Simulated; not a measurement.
**Single-point calculation, with input and output: InHg**

System: InHg (2 atoms in the cell).
Method: DFT, PBEsol, all-electron LAPW, Dirac equation with spin-orbit coupling; levels and slopes on a fine mesh.

The structure derives from an entry of the Crystallography Open Database. It belongs to a series of runs on one base structure; here: spin-orbit coupling on. Figures and captions count atoms from 1; the log counts them from 0 in places.

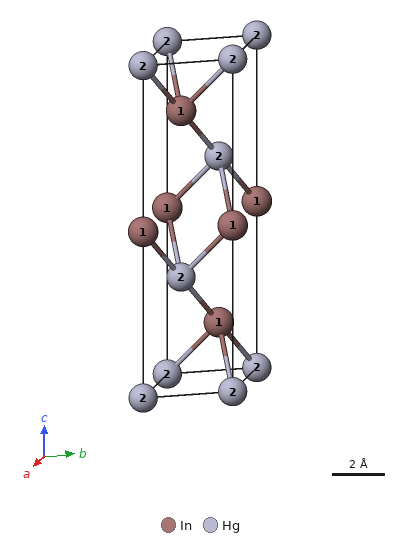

Fig. 1: The structure (ball-and-stick view of the cell 3 times as large as that of the calculation, set on its symmetry axes, seen slightly off an axis; atoms are numbered from 1 in the order of the input). Near neighbours in the crystal (not all of them lie inside the picture): In has 6 Hg at 3.03 Å; Hg has 6 In at 3.03 Å.

**Summary**

| quantity | value |
| --- | --- |
| outcome | converged |
| space group (tolerance 0.01 Å) | R-3m (166) |
| electrons in bands (core shells apart) | 55 |
| free energy | −694775.4974 eV |
| Fermi energy | 15.837 eV |
| net moment of the cell | 0.00 μB |
| integrated absolute moment | 0.00 μB |
| pressure | −0.83 GPa |
| largest force (length of the vector) | under 0.001 eV/Å |
| hardware | 1 thread of Arm Neoverse V1, 24 GiB of memory available, shared host |
| wall time | 17 min |
| peak memory | 1.2 GiB |

**The input**
```yaml
crystal:
  lattice:
    - [1.78464198577, 1.03036353089, 4.43476071411]
    - [-1.78464198577, 1.03036353089, 4.43476071411]
    - [0.0, -2.06072706178, 4.43476071411]
  atoms:
    - { symbol: In, position: [0.5, 0.5, 0.5] }
    - { symbol: Hg, position: [0.0, 0.0, 0.0] }
kpoints:
  mp_grid: { grid: [10, 10, 10] }
scf:
  occupations: { method: fermi_dirac, width: 0.1 }
hamiltonian:
  xc: pbesol
  pseudopotentials: { kind: all_electron, lapw: { basis_error: 0.001 } }
magnetization:
  noncollinear: true
  spin_orbit: true
output:
  forces: true
  stress: true
  eigenvalues: true
  eigenstates:
    nscf_kmesh: { grid: [14, 14, 14] }
    de_dk: true
    e_range: [-14, 14]
checkpoint:
  write: ck
  write_wavefunctions: false
```

Run as:
```bash
dft run input.yaml --threads 1 --pin off --max-ram 3072MiB --backend cpu --events-out ev --progress --plain --runs-dir out
```

**What the program printed**
```
LAPW: plane waves up to 7.568 Å⁻¹, error target 1.0e-3 eV per atom; Dirac's equation on spinors; In in spheres of 1.502 Å, 21 of its electrons in bands; Hg in spheres of 1.526 Å, 34 of its electrons in bands (how accurate: hamiltonian.pseudopotentials.lapw.basis_error, Limitations)
Engine: dft, aarch64-unknown-linux-gnu
Pseudopotentials: kind: all_electron
Pseudopotential: In, LAPW, valence charge 21, lapw/all_electron/dirac/gaussian/In, Dirac's equation, gaussian nucleus
Pseudopotential: Hg, LAPW, valence charge 34, lapw/all_electron/dirac/gaussian/Hg, Dirac's equation, gaussian nucleus
Functional definition: PBEsol
  exchange = pbesol_x
  correlation = pbesol_c
non-collinear run that drives no moment, with spin-orbit: no starting moment large enough to seed its density (crystal.atoms[].spin), no starting occupations that ask for one, no magnetisation constraint and no magnetic field, so the semilocal B_xc is pinned to zero
Crystal: 2 atoms, lattice volume = 48.929 Å³
Basis set: ecut = 218.23957415672328 eV, 359 PW (Γ), FFT grids on a1−a3, a2−a3, a3, exchange–correlation at level 2
Bands: 66, of which v1, the nominal top of the filled ones, is band 55 counted from 1 (54 counted from 0)
Symmetry: 12 space group operations + 12 with time reversal
Magnetic group: BNS 166.98 (UNI 1328), of the structure as read, at distance tolerance 3.7e-5 Å
k-points: 116 of 1000
Non-local potential: In, projectors of the file, none
Non-local potential: Hg, projectors of the file, none
Initial density: superposition of atomic densities (chi_scale 0.1, normalization cell, long waves kept (reshape's long-wave potential 0.00 eV rms))
Initial wavefunctions: plane waves of lowest kinetic energy (no species holds an atomic orbital)
Functional: x = pbesol(κ = 0.804, μ = 0.12345679012345678), c = pbesol(β = 0.046)
iter 1 solved again at ethr=2.15e-4 eV; its pass at ethr=1.00e-1 eV (dr2=1.18e-1 eV) is discarded
SCF iter   1: F=—  HF=-694775.679020 eV  |F-HF|=—  |Δ(HF+E_count)|=         —  Δρ=1.32e-2  dr2=1.19e-1  dr2_m=0.00e0 (ungated)  ethr=2.15e-4  |M|=0.00e0 ∫|m|=0.00e0 μB  β_m=0.30  ⟨swp⟩=3.0  Hψ=48352  notcnv=0
preconditioner: auto → Kerker (q_TF=auto, 2.782 Å⁻¹)  [metal: Δε(μ)=0.090 eV  Ē_g=14.773 eV  σ=0.100 eV  W_gap=0.21  n_scr=20 (ndim 8)  ℏωp=26.5 eV  f_vac=0.023  D(μ)=0.67/eV (n_scr^D=2)]
spin=Noncollinear: Kerker preconditioning applied to the charge; magnetization (m_x, m_y, m_z) channels mix plain (no charge-response kernel on spin).
SCF iter   2: F=—  HF=-694775.525020 eV  |F-HF|=—  |Δ(HF+E_count)|=   1.54e-1  Δρ=8.32e-3  dr2=4.43e-2  dr2_m=0.00e0 (ungated)  ethr=2.15e-4  |M|=0.00e0 ∫|m|=0.00e0 μB  β_m=0.37  ⟨swp⟩=2.0  Hψ=22196  notcnv=0
SCF iter   3: F=—  HF=-694775.501345 eV  |F-HF|=—  |Δ(HF+E_count)|=   2.37e-2  Δρ=5.19e-3  dr2=1.92e-2  dr2_m=0.00e0 (ungated)  ethr=8.06e-5  |M|=0.00e0 ∫|m|=0.00e0 μB  β_m=0.53  ⟨swp⟩=2.0  Hψ=22058  notcnv=0
SCF iter   4: F=—  HF=-694775.497454 eV  |F-HF|=—  |Δ(HF+E_count)|=   3.89e-3  Δρ=2.36e-3  dr2=5.13e-3  dr2_m=0.00e0 (ungated)  ethr=3.50e-5  |M|=0.00e0 ∫|m|=0.00e0 μB  β_m=0.66  ⟨swp⟩=2.0  Hψ=22062  notcnv=0
SCF iter   5: F=—  HF=-694775.497542 eV  |F-HF|=—  |Δ(HF+E_count)|=   8.82e-5  Δρ=9.84e-4  dr2=1.26e-3  dr2_m=0.00e0 (ungated)  ethr=9.33e-6  |M|=0.00e0 ∫|m|=0.00e0 μB  β_m=0.75  ⟨swp⟩=2.0  Hψ=22048  notcnv=0
iter 6 solved again at ethr=2.16e-7 eV; its pass at ethr=2.28e-6 eV (dr2=1.19e-4 eV) is discarded
SCF iter   6: F=—  HF=-694775.497451 eV  |F-HF|=—  |Δ(HF+E_count)|=   9.10e-5  Δρ=3.19e-4  dr2=1.19e-4  dr2_m=0.00e0 (ungated)  ethr=2.16e-7  |M|=0.00e0 ∫|m|=0.00e0 μB  β_m=0.66  ⟨swp⟩=2.0  Hψ=37766  notcnv=0
SCF iter   7: F=—  HF=-694775.497373 eV  |F-HF|=—  |Δ(HF+E_count)|=   7.85e-5  Δρ=2.34e-4  dr2=4.56e-5  dr2_m=0.00e0 (ungated)  ethr=2.16e-7  |M|=0.00e0 ∫|m|=0.00e0 μB  β_m=0.83  ⟨swp⟩=2.0  Hψ=22040  notcnv=0
SCF iter   8: F=—  HF=-694775.497371 eV  |F-HF|=—  |Δ(HF+E_count)|=   1.89e-6  Δρ=5.99e-5  dr2=2.85e-6  dr2_m=0.00e0 (ungated)  ethr=8.29e-8  |M|=0.00e0 ∫|m|=0.00e0 μB  β_m=0.91  ⟨swp⟩=2.0  Hψ=22040  notcnv=0
SCF iter   9: F=—  HF=-694775.497371 eV  |F-HF|=—  |Δ(HF+E_count)|=   9.43e-8  Δρ=1.87e-5  dr2=1.79e-7  dr2_m=0.00e0 (ungated)  ethr=5.18e-9  |M|=0.00e0 ∫|m|=0.00e0 μB  β_m=0.96  ⟨swp⟩=2.0  Hψ=22040  notcnv=0
SCF iter  10: F=—  HF=-694775.497371 eV  |F-HF|=—  |Δ(HF+E_count)|=   4.13e-8  Δρ=6.16e-6  dr2=2.48e-8  dr2_m=0.00e0 (ungated)  ethr=3.26e-10  |M|=0.00e0 ∫|m|=0.00e0 μB  β_m=0.98  ⟨swp⟩=2.0  Hψ=22040  notcnv=0
SCF iter  11: F=—  HF=-694775.497371 eV  |F-HF|=—  |Δ(HF+E_count)|=   2.21e-9  Δρ=2.28e-6  dr2=4.28e-9  dr2_m=0.00e0 (ungated)  ethr=4.52e-11  |M|=0.00e0 ∫|m|=0.00e0 μB  β_m=0.99  ⟨swp⟩=2.0  Hψ=22040  notcnv=0
SCF iter  12: F=—  HF=-694775.497371 eV  |F-HF|=—  |Δ(HF+E_count)|=   1.98e-9  Δρ=8.44e-7  dr2=6.08e-10  dr2_m=0.00e0 (ungated)  ethr=7.78e-12  |M|=0.00e0 ∫|m|=0.00e0 μB  β_m=0.99  ⟨swp⟩=2.0  Hψ=22040  notcnv=0
SCF iter  13: F=—  HF=-694775.497371 eV  |F-HF|=—  |Δ(HF+E_count)|=   1.05e-9  Δρ=3.54e-7  dr2=8.93e-11  dr2_m=0.00e0 (ungated)  ethr=4.28e-12 (applied; sched 1.11e-12)  |M|=0.00e0 ∫|m|=0.00e0 μB  β_m=0.94  ⟨swp⟩=2.0  Hψ=22040  notcnv=0
SCF iter  14: F=—  HF=-694775.497371 eV  |F-HF|=—  |Δ(HF+E_count)|=   1.05e-9  Δρ=1.31e-7  dr2=1.22e-11  dr2_m=0.00e0 (ungated)  ethr=4.28e-12 (applied; sched 1.00e-12)  |M|=0.00e0 ∫|m|=0.00e0 μB  β_m=0.75  ⟨swp⟩=2.0  Hψ=22040  notcnv=0
SCF iter  15: F=-694775.497371 eV  HF=-694775.497371 eV  |F-HF|=2.33e-10  |Δ(HF+E_count)|=  2.33e-10  Δρ=7.42e-8  dr2=2.79e-12  dr2_m=0.00e0 (ungated)  ethr=4.28e-12 (applied; sched 1.00e-12)  |M|=0.00e0 ∫|m|=0.00e0 μB  ⟨swp⟩=2.0  Hψ=22040  notcnv=0
SCF 1 converged in 15 iterations: F = -694775.497371 eV  dr2 = 2.79e-12
```

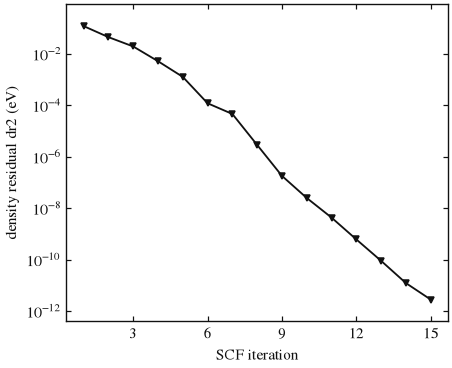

Fig. 2: Convergence of the self-consistent field: density residual dr2 against the SCF iteration. The residual falls at every step.

```
NSCF: frozen V_eff on 288 k-points
SCF converged after 15 iterations
Magnetization: |M| = 0.0000 μB,  M = (+0.0000, +0.0000, +0.0000) μB
Absolute magnetization: 0.0000 μB (∫|m|)
  site 0: m = (+0.0000, +0.0000, +0.0000) μB, |m| = 0.0000 μB  (R = 1.50 Å)
  site 1: m = (+0.0000, +0.0000, +0.0000) μB, |m| = 0.0000 μB  (R = 1.53 Å)
Free energy (F): -694775.497371 eV
Harris-Foulkes:  -694775.497371 eV  (|F-HF|=2.33e-10)
Internal energy: -694775.474473 eV  (E = F + TS)
E sigma→0 (E₀):  -694775.485922 eV
Entropy (-TS):   -0.022898 eV (-11.449 meV/atom)
Fermi energy:    15.837329 eV
--- Per-component energies (eV) ---
  E_band       = -1956.057253
  E_kinetic    = 784537.419837
  E_xc         = -14303.136716
  E_electrostatic = -1465009.757594  (all electrons and nuclei)
  E_smearing   = -0.022898  (= −TS)
  E_closure    = 0.000000  (closes the sum)
  E_atoms      = -694771.731827  (free atoms, spherical and without spin; not in F)
  Σ components = -694775.497371   (vs F -694775.497371, Δ=0.00e0)
  Basis errors (estimates in eV, not in F): energy 3.1e-4 per atom: plane waves 2.9e-4 (1.5e-4 summed), levels above the bands 5.1e-37, relativity 9.2e-8, radial functions 2.1e-5, core shells 5.4e-7; eigenvalues (radial functions only) 2.2e-6; not estimated: angular momenta, meshes, grids; target (lapw.basis_error) 1.0e-3; muffin-tin radii In 1.502 Å, Hg 1.526 Å
--- Forces (eV/Å), atoms counted from 1 ---
  atom   1  In     0.00000000     0.00000000     0.00000000
  atom   2  Hg     0.00000000     0.00000000     0.00000000
  max |Σ_I F_I| component: 7.89e-31 eV/Å
--- Stress (GPa, compression-positive) ---
       -0.557905       0.000000       0.000000
        0.000000      -0.557905       0.000000
        0.000000       0.000000      -1.365540
  P = ⅓ Tr σ = -0.8271 GPa (-8.271 kbar)
--- Band table (eV; the first three rows and the last of 116) ---
  k-point 0: bands = ["-99.4050", "-99.4050", "-99.1530", "-99.1530", "-79.3381", "-79.3381", "-79.3370", "-79.3370", "-79.3324", "-79.3324", "-75.1445", "-75.1445", "-75.1438", "-75.1438", "-75.1412", "-75.1412", "-75.1381", "-75.1381", "-62.5767", "-62.5767", "-61.2316", "-61.2316", "-55.9083", "-55.9083", "-55.8952", "-55.8952", "-42.8854", "-42.8854", "-42.8492", "-42.8492", "0.8228", "0.8228", "0.8427", "0.8427", "1.6443", "1.6443", "1.6852", "1.6852", "1.7215", "1.7215", "6.2357", "6.2357", "7.6590", "7.6590", "7.7209", "7.7209", "9.3679", "9.3679", "9.4890", "9.4890", "9.6922", "9.6922", "14.6539", "14.6539", "16.1938", "16.1938", "22.0287", "22.0287", "22.8357", "22.8357", "25.3139", "25.3139", "25.5075", "25.5075", "26.5719", "26.5719"]
  k-point 1: bands = ["-99.4050", "-99.4050", "-99.1530", "-99.1530", "-79.3381", "-79.3381", "-79.3370", "-79.3370", "-79.3324", "-79.3324", "-75.1445", "-75.1445", "-75.1438", "-75.1438", "-75.1412", "-75.1412", "-75.1381", "-75.1381", "-62.5767", "-62.5767", "-61.2317", "-61.2317", "-55.9084", "-55.9084", "-55.8953", "-55.8953", "-42.8856", "-42.8856", "-42.8498", "-42.8498", "0.8275", "0.8275", "0.8457", "0.8457", "1.6514", "1.6514", "1.6905", "1.6905", "1.7197", "1.7197", "6.4105", "6.4105", "7.6663", "7.6663", "7.7233", "7.7233", "9.3594", "9.3594", "9.5007", "9.5007", "9.6484", "9.6484", "14.7115", "14.7115", "16.4688", "16.4688", "21.0603", "21.0603", "22.3254", "22.3254", "24.5421", "24.5421", "25.0112", "25.0112", "25.8725", "25.8725"]
  k-point 2: bands = ["-99.4050", "-99.4050", "-99.1529", "-99.1529", "-79.3381", "-79.3381", "-79.3370", "-79.3370", "-79.3324", "-79.3324", "-75.1445", "-75.1445", "-75.1438", "-75.1438", "-75.1412", "-75.1412", "-75.1381", "-75.1381", "-62.5769", "-62.5769", "-61.2319", "-61.2319", "-55.9088", "-55.9088", "-55.8953", "-55.8953", "-42.8860", "-42.8860", "-42.8513", "-42.8513", "0.8367", "0.8367", "0.8545", "0.8545", "1.6647", "1.6647", "1.7015", "1.7015", "1.7257", "1.7257", "6.9035", "6.9035", "7.6655", "7.6655", "7.7569", "7.7569", "9.3442", "9.3442", "9.4871", "9.4871", "9.6268", "9.6268", "14.8041", "14.8041", "17.2035", "17.2035", "18.9666", "18.9666", "21.8098", "21.8098", "22.7769", "22.7769", "24.2072", "24.2072", "24.6581", "24.6581"]
  k-point 115: bands = ["-99.4050", "-99.4050", "-99.1530", "-99.1530", "-79.3381", "-79.3381", "-79.3370", "-79.3370", "-79.3324", "-79.3324", "-75.1445", "-75.1445", "-75.1438", "-75.1438", "-75.1412", "-75.1412", "-75.1381", "-75.1381", "-62.5767", "-62.5767", "-61.2316", "-61.2316", "-55.9083", "-55.9083", "-55.8952", "-55.8952", "-42.8856", "-42.8856", "-42.8492", "-42.8492", "0.8342", "0.8342", "0.8660", "0.8660", "1.6659", "1.6659", "1.7087", "1.7087", "1.7512", "1.7512", "7.5687", "7.5687", "7.6569", "7.6569", "8.3611", "8.3611", "8.5337", "8.5337", "9.4107", "9.4107", "9.5898", "9.5898", "9.6150", "9.6150", "23.3310", "23.3310", "23.5276", "23.5276", "23.8537", "23.8537", "24.9485", "24.9485", "25.0491", "25.0491", "25.3310", "25.3310"]
--- Fermi surface from the table of eigenstates, both spin states counted (twice the sheets' area in a run without spin) ---
  How far the three rows differ hints at the mesh's error and does not bound it.
  reading                E - E_F (eV)   area (Å⁻²)  resistivity times mean free path along x, y, z (Ω·m²), under one mean free path over the surface
  by tetrahedra                0.0575       33.147  9.3637e-16  9.3637e-16  8.9540e-16
  by the states' slopes        0.0211       36.173  8.7945e-16  8.7945e-16  7.8399e-16
  on every second point        0.1646       31.688  1.0008e-15  1.0008e-15  8.9998e-16
```
